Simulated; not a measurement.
## GaN (F-43m):Cr_Ga, thermodynamic levels from a 54-atom cell

Charge states of Cr_Ga in GaN (F-43m), set against the band edges. Model: a cell of 54 host atoms with 1 Ga taken out and 1 Cr put in.

Method: place-levels on r2SCAN runs: charge-transition levels and formation energies with image-charge correction and potential alignment at the atomic sites; PAW set soft_1.

### 1. Starting point

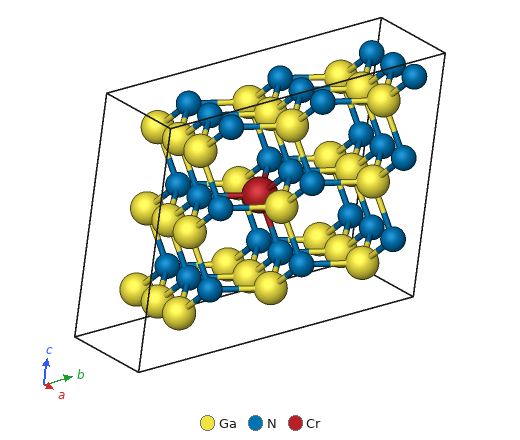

The starting structure, seen slightly off an axis (gallium yellow, nitrogen blue, chromium red).

The cell holds 54 atoms: 26 Ga, 27 N and 1 Cr. Its edges and angles: a = 9.542 Å, b = 9.542 Å, c = 9.542 Å, α = 60.0°, β = 60.0°, γ = 60.0°. It derives from GaN (space group F-43m). Nearest the centre at fractional (0.333, 0.667, 0.667): Cr35 at 0.00 Å, N30 at 1.95 Å, N18 at 1.95 Å, N34 at 1.95 Å, N36 at 1.95 Å, Ga33 at 3.18 Å, Ga17 at 3.18 Å, Ga29 at 3.18 Å.

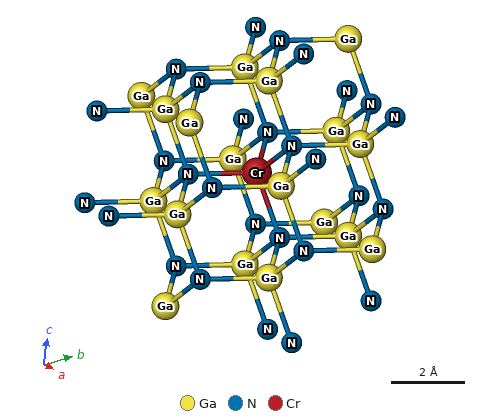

The atoms within 5 Å of the centre.

Structure file:

```xyz
54
Lattice="0.0000 6.7473 6.7473 6.7473 0.0000 6.7473 6.7473 6.7473 0.0000" Properties=species:S:1:pos:R:3 pbc="T T T"
Ga    0.0000    0.0000    0.0000
N     1.1245    1.1245    1.1245
Ga    2.2491    2.2491    0.0000
N     3.3736    3.3736    1.1245
Ga    4.4982    4.4982    0.0000
N     5.6227    5.6227    1.1245
Ga    2.2491    0.0000    2.2491
N     3.3736    1.1245    3.3736
Ga    4.4982    2.2491    2.2491
N     5.6227    3.3736    3.3736
Ga    6.7473    4.4982    2.2491
N     7.8718    5.6227    3.3736
Ga    4.4982    0.0000    4.4982
N     5.6227    1.1245    5.6227
Ga    6.7473    2.2491    4.4982
N     7.8718    3.3736    5.6227
Ga    8.9964    4.4982    4.4982
N    10.1209    5.6227    5.6227
Ga    0.0000    2.2491    2.2491
N     1.1245    3.3736    3.3736
Ga    2.2491    4.4982    2.2491
N     3.3736    5.6227    3.3736
Ga    4.4982    6.7473    2.2491
N     5.6227    7.8718    3.3736
Ga    2.2491    2.2491    4.4982
N     3.3736    3.3736    5.6227
Ga    4.4982    4.4982    4.4982
N     5.6227    5.6227    5.6227
Ga    6.7473    6.7473    4.4982
N     7.8718    7.8718    5.6227
Ga    4.4982    2.2491    6.7473
N     5.6227    3.3736    7.8718
Ga    6.7473    4.4982    6.7473
N     7.8718    5.6227    7.8718
Cr    8.9964    6.7473    6.7473
N    10.1209    7.8718    7.8718
Ga    0.0000    4.4982    4.4982
N     1.1245    5.6227    5.6227
Ga    2.2491    6.7473    4.4982
N     3.3736    7.8718    5.6227
Ga    4.4982    8.9964    4.4982
N     5.6227   10.1209    5.6227
Ga    2.2491    4.4982    6.7473
N     3.3736    5.6227    7.8718
Ga    4.4982    6.7473    6.7473
N     5.6227    7.8718    7.8718
Ga    6.7473    8.9964    6.7473
N     7.8718   10.1209    7.8718
Ga    4.4982    4.4982    8.9964
N     5.6227    5.6227   10.1209
Ga    6.7473    6.7473    8.9964
N     7.8718    7.8718   10.1209
Ga    8.9964    8.9964    8.9964
N    10.1209   10.1209   10.1209
```

Screening for the image-charge correction: ε∞ = 6.00, ε0 = 10.56, computed on the host (DFPT, PBEsol, on the r2SCAN cell), and a cell off the functional's own equilibrium shifts the ionic part.

The cell's shortest repeat is 9.5 Å.

### 2. Charge states

A transition level is the Fermi level at which two charge states cost the same, so each charge needs its own total energy, at its own relaxed structure.

Random displacements of about 0.05 Å break the site symmetry at the start, so that the relaxation can reach a distorted minimum if there is one. Forces are taken on a 2×2×2 shifted mesh. The cell holds 1 electron more than the neutral one, with a uniform background that keeps it neutral on the whole.

The sampling was tested on the host first: at the k-points planned (1x1x1 shifted 0.25 0.25 0.25) its energy lies 0.067 eV an atom from the dense-mesh value, so the final energies take a denser sampling.

One state's input; the others differ in charge, spin, start and seed, and in occupations where the table says so.

The input, qm1.relax_smeared/input.yaml:

```yaml
crystal:
  lattice:
    - [0.0, 6.74729083, 6.74729083]
    - [6.74729083, 0.0, 6.74729083]
    - [6.74729083, 6.74729083, 0.0]
  atoms:
    - { symbol: Ga, position: [0.0, 0.0, 0.0] }
    - { symbol: "N", position: [0.08333333, 0.08333333, 0.08333333] }
    - { symbol: Ga, position: [0.0, 0.0, 0.33333333] }
    - { symbol: "N", position: [0.08333333, 0.08333333, 0.41666667] }
    - { symbol: Ga, position: [0.0, 0.0, 0.66666667] }
    - { symbol: "N", position: [0.08333333, 0.08333333, 0.75] }
    - { symbol: Ga, position: [0.0, 0.33333333, 0.0] }
    - { symbol: "N", position: [0.08333333, 0.41666667, 0.08333333] }
    - { symbol: Ga, position: [0.0, 0.33333333, 0.33333333] }
    - { symbol: "N", position: [0.08333333, 0.41666667, 0.41666667] }
    - { symbol: Ga, position: [0.0, 0.33333333, 0.66666667] }
    - { symbol: "N", position: [0.08333333, 0.41666667, 0.75] }
    - { symbol: Ga, position: [0.0, 0.66666667, 0.0] }
    - { symbol: "N", position: [0.08333333, 0.75, 0.08333333] }
    - { symbol: Ga, position: [0.0, 0.66666667, 0.33333333] }
    - { symbol: "N", position: [0.08333333, 0.75, 0.41666667] }
    - { symbol: Ga, position: [0.0, 0.66666667, 0.66666667] }
    - { symbol: "N", position: [0.08333333, 0.75, 0.75] }
    - { symbol: Ga, position: [0.33333333, 0.0, 0.0] }
    - { symbol: "N", position: [0.41666667, 0.08333333, 0.08333333] }
    - { symbol: Ga, position: [0.33333333, 0.0, 0.33333333] }
    - { symbol: "N", position: [0.41666667, 0.08333333, 0.41666667] }
    - { symbol: Ga, position: [0.33333333, 0.0, 0.66666667] }
    - { symbol: "N", position: [0.41666667, 0.08333333, 0.75] }
    - { symbol: Ga, position: [0.33333333, 0.33333333, 0.0] }
    - { symbol: "N", position: [0.41666667, 0.41666667, 0.08333333] }
    - { symbol: Ga, position: [0.33333333, 0.33333333, 0.33333333] }
    - { symbol: "N", position: [0.41666667, 0.41666667, 0.41666667] }
    - { symbol: Ga, position: [0.33333333, 0.33333333, 0.66666667] }
    - { symbol: "N", position: [0.41666667, 0.41666667, 0.75] }
    - { symbol: Ga, position: [0.33333333, 0.66666667, 0.0] }
    - { symbol: "N", position: [0.41666667, 0.75, 0.08333333] }
    - { symbol: Ga, position: [0.33333333, 0.66666667, 0.33333333] }
    - { symbol: "N", position: [0.41666667, 0.75, 0.41666667] }
    - { symbol: Cr, position: [0.33333333, 0.66666667, 0.66666667] }
    - { symbol: "N", position: [0.41666667, 0.75, 0.75] }
    - { symbol: Ga, position: [0.66666667, 0.0, 0.0] }
    - { symbol: "N", position: [0.75, 0.08333333, 0.08333333] }
    - { symbol: Ga, position: [0.66666667, 0.0, 0.33333333] }
    - { symbol: "N", position: [0.75, 0.08333333, 0.41666667] }
    - { symbol: Ga, position: [0.66666667, 0.0, 0.66666667] }
    - { symbol: "N", position: [0.75, 0.08333333, 0.75] }
    - { symbol: Ga, position: [0.66666667, 0.33333333, 0.0] }
    - { symbol: "N", position: [0.75, 0.41666667, 0.08333333] }
    - { symbol: Ga, position: [0.66666667, 0.33333333, 0.33333333] }
    - { symbol: "N", position: [0.75, 0.41666667, 0.41666667] }
    - { symbol: Ga, position: [0.66666667, 0.33333333, 0.66666667] }
    - { symbol: "N", position: [0.75, 0.41666667, 0.75] }
    - { symbol: Ga, position: [0.66666667, 0.66666667, 0.0] }
    - { symbol: "N", position: [0.75, 0.75, 0.08333333] }
    - { symbol: Ga, position: [0.66666667, 0.66666667, 0.33333333] }
    - { symbol: "N", position: [0.75, 0.75, 0.41666667] }
    - { symbol: Ga, position: [0.66666667, 0.66666667, 0.66666667] }
    - { symbol: "N", position: [0.75, 0.75, 0.75] }
  host:
    repeats: [3, 3, 3]
    atoms:
      - { symbol: Ga, position: [0.0, 0.0, 0.0] }
      - { symbol: "N", position: [0.25, 0.25, 0.25] }
total_charge: -1
basis:
  ecutwfc: 500
  xc_grid: 2
hamiltonian:
  xc: r2scan
  pseudopotentials: { kind: paw, paw: { folder: soft_1 } }
kpoints:
  mp_grid: { grid: [2, 2, 2], shift: [0.5, 0.5, 0.5] }
scf:
  occupations: { method: fermi_dirac, width: 0.01 }
  max_iter: 100
output:
  forces: true
  charged_corrections:
    epsilon: 6.0
    static_epsilon: 10.56
    defect_position: [0.333333, 0.666667, 0.666667]
relax:
  f_tol: 0.02
  max_steps: 80
  random_displacement: { amplitude: 0.05, seed: 3144 }
checkpoint:
  write: "../qm1.relax_smeared.run"
  compress: false
  write_wavefunctions: true
  write_every: 100000
```

Run with:

```sh
$ dft run input.yaml --threads 4 --pin off --max-ram 15073MiB --backend cpu --events-out ev --progress --plain --runs-dir out
```

The run of this state that the levels use, under r2SCAN:

The input, qm1.point/input.yaml:

```yaml
crystal:
  checkpoint: "../qm1.relax_smeared.run"
  host: checkpoint
total_charge: -1
basis:
  ecutwfc: 500
  xc_grid: 2
hamiltonian:
  xc: r2scan
  pseudopotentials: { kind: paw, paw: { folder: soft_1 } }
kpoints:
  mp_grid: { grid: [2, 2, 2], shift: [0.5, 0.5, 0.5] }
scf:
  occupations: { method: fermi_dirac, width: 0.01 }
  max_iter: 100
output:
  forces: true
  eigenvalues: true
  charged_corrections:
    epsilon: 6.0
    static_epsilon: 10.56
    defect_position: [0.333333, 0.666667, 0.666667]
  eigenstates: { localisation: true }
  populations: true
  band_densities: [{ bands: [v1, v1] }, { bands: [c1, c1] }]
  write_density: true
  write_potential: true
  volumetric_format: npy
  elf: true
checkpoint:
  read: "../qm1.relax_smeared.run"
  write: "../qm1.point.run"
  compress: false
  write_wavefunctions: false
  write_every: 100000
```

Relaxations under r2SCAN at a 2×2×2 shifted mesh; times on 4 threads of Arm Neoverse V1, shared host:

| charge | moment (μB) | occupations | outcome | steps | largest displacement against the far atoms (Å) | time |
| --- | --- | --- | --- | --- | --- | --- |
| −1 | 0 | fixed | not converged | 2 | - | 11 min |
| −1 | 0 | fermi-dirac | converged | 4 | 0.01 | 6 min |
| −1 | 4 | fixed | converged | 14 | 0.11 | 39 min |
| −1 | 2 | fixed | timeout | 14 | - | 46 min |
| 0 | 1 | fixed | timeout | 7 | - | 47 min |
| 0 | 3 | fixed | converged | 5 | 0.07 | 12 min |
| +1 | 0 | fixed | not converged | 2 | - | 12 min |
| +1 | 0 | fermi-dirac | converged | 4 | 0.08 | 6.7 min |
| +1 | 2 | fixed | converged | 4 | 0.06 | 10 min |

Single points under r2SCAN at a 2×2×2 shifted mesh; times on 4 threads of Arm Neoverse V1, shared host:

| charge | moment (μB) | occupations | outcome | time |
| --- | --- | --- | --- | --- |
| −1 | 0 | fermi-dirac | converged | 56 s |
| −1 | 4 | fermi-dirac | converged | 2.2 min |
| 0 | 3 | fermi-dirac | converged | 2.1 min |
| +1 | 0 | fermi-dirac | converged | 53 s |
| +1 | 2 | fermi-dirac | converged | 2.1 min |

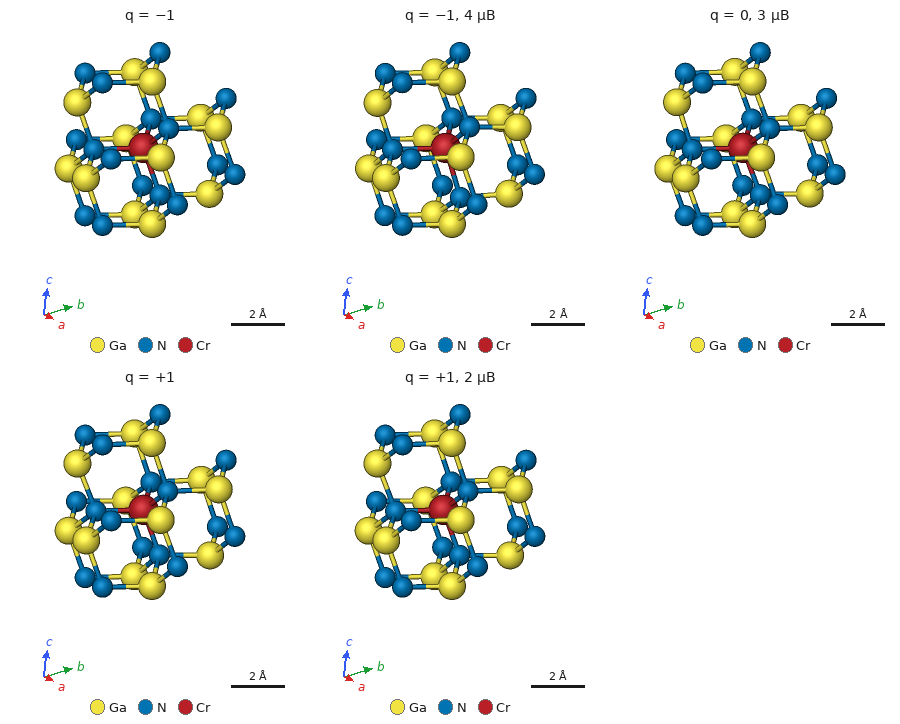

The structures near the centre after relaxation with r2SCAN, by charge.

Distances (Å) from Cr35 to the nearest atoms after relaxation with r2SCAN:

| charge | moment (μB) | 1. | 2. | 3. | 4. | 5. | 6. |
| --- | --- | --- | --- | --- | --- | --- | --- |
| −1 | 0 | N 1.94 | N 1.95 | N 1.95 | N 1.95 | Ga 3.17 | Ga 3.17 |
| −1 | 4 | N 1.99 | N 2.02 | N 2.03 | N 2.10 | Ga 3.09 | Ga 3.09 |
| 0 | 3 | N 1.95 | N 1.95 | N 1.96 | N 1.99 | Ga 3.17 | Ga 3.17 |
| +1 | 0 | N 1.86 | N 1.87 | N 1.87 | N 1.87 | Ga 3.19 | Ga 3.19 |
| +1 | 2 | N 1.88 | N 1.88 | N 1.88 | N 1.88 | Ga 3.19 | Ga 3.19 |

[end of part 1 of 2]

[Logs are printed without paths, hosts, clocks, repeated set-up lines and the standing remarks that a program may print on its own settings, such as how far it seeks lower states.]

[Hosts, paths, dates, database ids (printed as entryN), source tags and the programs' standing remarks are cut or masked in the printed files.]

[Where a table of states has a column of steps, it counts the stored structures, which are thinned; the runs took as many ionic steps or more.]

[A defect's name tells the site on which it was built; relaxed atoms can leave that site.]

[For some hosts the program warned that the k-mesh of the response run may be too coarse for force constants and the static dielectric constant; such warnings are not shown here.]
